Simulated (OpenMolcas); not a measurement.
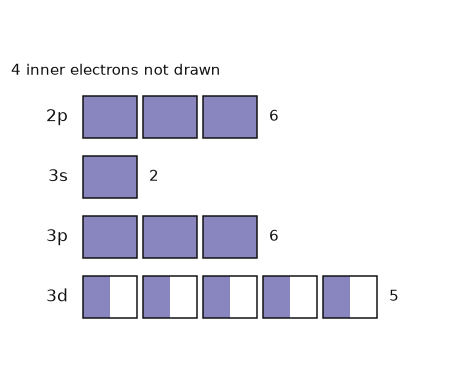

The outer shells of the leading configuration of the lowest level: a box for each of the 2l + 1 orbitals, shaded by the share of the shell that is filled, with the electron count at the right.

## Multiconfigurational calculation: Co⁴⁺ (part 1 of 2)

- system: Co⁴⁺, among 5 point charges of −1.5 e at 1.94 Å, square pyramid (C4v), axial distortion 0.81, whose field is part of the energies.
- method: state-averaged CASSCF, active space 5 electrons in the shell 3d, basis ANO-RCC-VTZP, DKH2 scalar Hamiltonian, spin-orbit coupling by RASSI with atomic mean-field integrals (OpenMolcas)

Log (extracts):
```
--- SEWARD ---
Basis set label: CO.ANO-RCC...6S5P3D2F1G.

      Electronic valence basis set:
      ------------------
      Associated Effective Charge  27.000000 au
      Associated Actual Charge     27.000000 au
      Nuclear Model: Point charge

      Shell  nPrim  nBasis  Cartesian Spherical Contaminant
         s      21       6        X
         p      15       5        X
         d      10       3                 X
         f       6       2                 X
         g       4       1                 X
                  Relativistic Douglas-Kroll-Hess integrals:
                    - DKH order of Hamiltonian: 2
                    - DKH order of Properties : 0
                  Atomic mean-field integrals
--- RASSCF ---
Wave function specifications:
      -----------------------------

      Number of closed shell electrons          18
      Number of electrons in active shells       5
      Max number of holes in RAS1 space          0
      Max nr of electrons in RAS3 space          0
      Number of inactive orbitals                9
      Number of active orbitals                  5
      Number of secondary orbitals              45
      Spin quantum number                      2.5
      State symmetry                             1
Orbital specifications:
      -----------------------

      Symmetry species                           1
                                                 a
      Frozen orbitals                            0
      Inactive orbitals                          9
      Active orbitals                            5
      RAS1 orbitals                              0
      RAS2 orbitals                              5
      RAS3 orbitals                              0
      Secondary orbitals                        45
      Deleted orbitals                           0
      Number of basis functions                 59
      Number of CSFs                             1
      Number of root(s) required                 1
      Iter CI   SX   CI       RASSCF       Energy    max ROT     max BLB   max BLB  Level Ln srch  Step   QN
          iter iter root      energy       change     param      element    value   shift minimum  type update
 Nr of preliminary CI iterations:   1
      Total energies have been shifted. Add                -1000.00 au
        1   1   11    1  -395.84131842    0.00E+00   2.20E-01*   7  21 1 -7.19E-01*  0.00   0.00    SX    NO
        2   1   14    1  -396.58472649   -7.43E-01*  2.94E-02    9  23 1  3.38E-01*  0.00   0.00    SX    NO
        3   1   12    1  -396.61747528   -3.27E-02*  2.68E-02    8  22 1 -7.58E-02*  0.00   0.00    SX    NO
        4   1   12    1  -396.62285231   -5.38E-03* -1.42E-02    9  23 1  5.46E-02*  0.00   0.00    SX    NO
        5   1   12    1  -396.62429724   -1.44E-03* -5.36E-03    8  22 1 -2.86E-02*  0.00   0.64    QN   YES
        6   1    9    1  -396.62498511   -6.88E-04*  3.42E-04    7  21 1 -7.24E-04*  0.00   1.04    QN   YES
        7   1    8    1  -396.62498616   -1.05E-06*  1.14E-04   12  34 1  1.31E-04*  0.00   0.90    QN   YES
        8   1    7    1  -396.62498620   -4.81E-08* -3.02E-05    9  23 1  3.36E-05   0.00   0.80    QN   YES
        9   1    4    1  -396.62498621   -4.84E-09  -8.77E-06    9  12 1  7.63E-06   0.00   0.97    QN   YES
      Convergence after  9 iterations
       10   1    4    1  -396.62498621   -6.91E-11  -8.77E-06   12  16 1  4.56E-06   0.00   0.97    QN   YES
      Natural orbitals and occupation numbers for root  1
      sym 1:   1.000000   1.000000   1.000000   1.000000   1.000000
::    RASSCF root number  1 Total energy:  -1396.62498621
--- RASSCF ---
Wave function specifications:
      -----------------------------

      Number of closed shell electrons          18
      Number of electrons in active shells       5
      Max number of holes in RAS1 space          0
      Max nr of electrons in RAS3 space          0
      Number of inactive orbitals                9
      Number of active orbitals                  5
      Number of secondary orbitals              45
      Spin quantum number                      1.5
      State symmetry                             1
Orbital specifications:
      -----------------------

      Symmetry species                           1
                                                 a
      Frozen orbitals                            0
      Inactive orbitals                          9
      Active orbitals                            5
      RAS1 orbitals                              0
      RAS2 orbitals                              5
      RAS3 orbitals                              0
      Secondary orbitals                        45
      Deleted orbitals                           0
      Number of basis functions                 59
      Number of CSFs                            24
      Number of root(s) required                24
      Iter CI   SX   CI       RASSCF       Energy    max ROT     max BLB   max BLB  Level Ln srch  Step   QN
          iter iter root      energy       change     param      element    value   shift minimum  type update
 Nr of preliminary CI iterations:   1
      Total energies have been shifted. Add                -1000.00 au
        1   1   12    0  -396.37887622    0.00E+00  -1.38E-02   14  31 1 -2.60E-02*  0.00   0.00    SX    NO
        2   1   11    0  -396.38014084   -1.26E-03* -5.23E-03    7  23 1 -2.29E-02*  0.00   0.00    SX    NO
        3   1   11    0  -396.38034704   -2.06E-04* -3.26E-03    7  23 1  1.03E-02*  0.00   0.00    SX    NO
        4   1   10    0  -396.38040897   -6.19E-05* -1.82E-03    7  23 1 -6.10E-03*  0.00   0.00    SX    NO
        5   1   10    0  -396.38042887   -1.99E-05* -6.62E-04    7  23 1  3.41E-03*  0.00   0.64    QN   YES
        6   1    6    0  -396.38043818   -9.31E-06* -5.25E-06    9  22 1  7.95E-06   0.00   1.00    QN   YES
        7   1    5    0  -396.38043818   -1.30E-10   1.61E-06   12  34 1 -1.98E-06   0.00   0.79    QN   YES
      Convergence after  7 iterations
        8   1    5    0  -396.38043818   -9.32E-12   1.61E-06    7  23 1 -2.17E-07   0.00   0.79    QN   YES
      Natural orbitals and occupation numbers for root  1
      sym 1:   1.282622   1.017956   0.701768   1.127738   0.869917
      Natural orbitals and occupation numbers for root  2
      sym 1:   1.017956   1.127738   0.869917   1.282622   0.701768
      Natural orbitals and occupation numbers for root  3
      sym 1:   1.427167   1.000000   0.572833   1.000000   1.000000
::    RASSCF root number  1 Total energy:  -1396.43366391
::    RASSCF root number  2 Total energy:  -1396.43366391
::    RASSCF root number  3 Total energy:  -1396.43328176
::    RASSCF root number  4 Total energy:  -1396.43252896
::    RASSCF root number  5 Total energy:  -1396.43252896
::    RASSCF root number  6 Total energy:  -1396.43225421
::    RASSCF root number  7 Total energy:  -1396.43194583
::    RASSCF root number  8 Total energy:  -1396.43190472
::    RASSCF root number  9 Total energy:  -1396.43134750
::    RASSCF root number 10 Total energy:  -1396.40075310
::    RASSCF root number 11 Total energy:  -1396.40075310
::    RASSCF root number 12 Total energy:  -1396.39979935
::    RASSCF root number 13 Total energy:  -1396.38567521
::    RASSCF root number 14 Total energy:  -1396.38567521
::    RASSCF root number 15 Total energy:  -1396.38556821
::    RASSCF root number 16 Total energy:  -1396.38499205
::    RASSCF root number 17 Total energy:  -1396.38478397
::    RASSCF root number 18 Total energy:  -1396.30246861
::    RASSCF root number 19 Total energy:  -1396.30228851
::    RASSCF root number 20 Total energy:  -1396.30228851
::    RASSCF root number 21 Total energy:  -1396.30182456
::    RASSCF root number 22 Total energy:  -1396.30025751
::    RASSCF root number 23 Total energy:  -1396.30013433
::    RASSCF root number 24 Total energy:  -1396.30013433
--- RASSCF ---
Wave function specifications:
      -----------------------------

      Number of closed shell electrons          18
      Number of electrons in active shells       5
      Max number of holes in RAS1 space          0
      Max nr of electrons in RAS3 space          0
      Number of inactive orbitals                9
      Number of active orbitals                  5
      Number of secondary orbitals              45
      Spin quantum number                      0.5
      State symmetry                             1
Orbital specifications:
      -----------------------

      Symmetry species                           1
                                                 a
      Frozen orbitals                            0
      Inactive orbitals                          9
      Active orbitals                            5
      RAS1 orbitals                              0
      RAS2 orbitals                              5
      RAS3 orbitals                              0
      Secondary orbitals                        45
      Deleted orbitals                           0
      Number of basis functions                 59
      Number of CSFs                            75
      Number of root(s) required                75
      Iter CI   SX   CI       RASSCF       Energy    max ROT     max BLB   max BLB  Level Ln srch  Step   QN
          iter iter root      energy       change     param      element    value   shift minimum  type update
 Nr of preliminary CI iterations:   1
      Total energies have been shifted. Add                -1000.00 au
        1   1   11    0  -396.23464743    0.00E+00  -6.21E-03   12  31 1  1.18E-02*  0.00   0.00    SX    NO
        2   1   11    0  -396.23510360   -4.56E-04* -2.35E-03    7  23 1 -1.39E-02*  0.00   0.00    SX    NO
        3   1   10    0  -396.23517773   -7.41E-05* -1.46E-03    7  23 1  6.19E-03*  0.00   0.00    SX    NO
        4   1   10    0  -396.23520021   -2.25E-05* -8.11E-04    7  23 1 -3.69E-03*  0.00   0.00    SX    NO
        5   1    9    0  -396.23520741   -7.20E-06* -2.94E-04    7  23 1  2.06E-03*  0.00   0.64    QN   YES
        6   1    4    0  -396.23521079   -3.38E-06* -5.44E-07    9  22 1  1.84E-06   0.00   1.00    QN   YES
        7   1    3    0  -396.23521079   -1.59E-11   1.34E-07   11  39 1  5.08E-07   0.00   0.90    QN   YES
      Convergence after  7 iterations
        8   1    3    0  -396.23521079    1.82E-12   1.34E-07    7  23 1 -6.94E-08   0.00   0.90    QN   YES
      Natural orbitals and occupation numbers for root  1
      sym 1:   1.242007   1.052037   0.742550   1.242007   0.721398
      Natural orbitals and occupation numbers for root  2
      sym 1:   1.207634   1.210814   0.717974   1.062005   0.801573
      Natural orbitals and occupation numbers for root  3
      sym 1:   1.062005   1.207634   0.717974   1.210814   0.801573
::    RASSCF root number  1 Total energy:  -1396.35207488
::    RASSCF root number  2 Total energy:  -1396.35177822
::    RASSCF root number  3 Total energy:  -1396.35177822
::    RASSCF root number  4 Total energy:  -1396.35129234
::    RASSCF root number  5 Total energy:  -1396.35080100
::    RASSCF root number  6 Total energy:  -1396.35076967
::    RASSCF root number  7 Total energy:  -1396.35076967
::    RASSCF root number  8 Total energy:  -1396.35074778
::    RASSCF root number  9 Total energy:  -1396.35065604
::    RASSCF root number 10 Total energy:  -1396.35065604
::    RASSCF root number 11 Total energy:  -1396.35048973
::    RASSCF root number 12 Total energy:  -1396.35033432
::    RASSCF root number 13 Total energy:  -1396.34973608
::    RASSCF root number 14 Total energy:  -1396.31915426
::    RASSCF root number 15 Total energy:  -1396.31752191
::    RASSCF root number 16 Total energy:  -1396.31752191
::    RASSCF root number 17 Total energy:  -1396.31394981
::    RASSCF root number 18 Total energy:  -1396.31352645
::    RASSCF root number 19 Total energy:  -1396.30721697
::    RASSCF root number 20 Total energy:  -1396.30721697
::    RASSCF root number 21 Total energy:  -1396.30707855
::    RASSCF root number 22 Total energy:  -1396.30607834
::    RASSCF root number 23 Total energy:  -1396.30405649
::    RASSCF root number 24 Total energy:  -1396.30405649
::    RASSCF root number 25 Total energy:  -1396.30203880
::    RASSCF root number 26 Total energy:  -1396.28888302
::    RASSCF root number 27 Total energy:  -1396.28888302
::    RASSCF root number 28 Total energy:  -1396.28864167
::    RASSCF root number 29 Total energy:  -1396.28766498
::    RASSCF root number 30 Total energy:  -1396.28690427
```

(Continued in part 2.) Outcome of the run: converged.

Timing: the OpenMolcas run behind this took 27 s on one thread (processor not recorded). Launch command: `OMP_NUM_THREADS=1 MOLCAS_MEM=1689 MOLCAS_PROJECT=a pymolcas a.inp > a.log`.
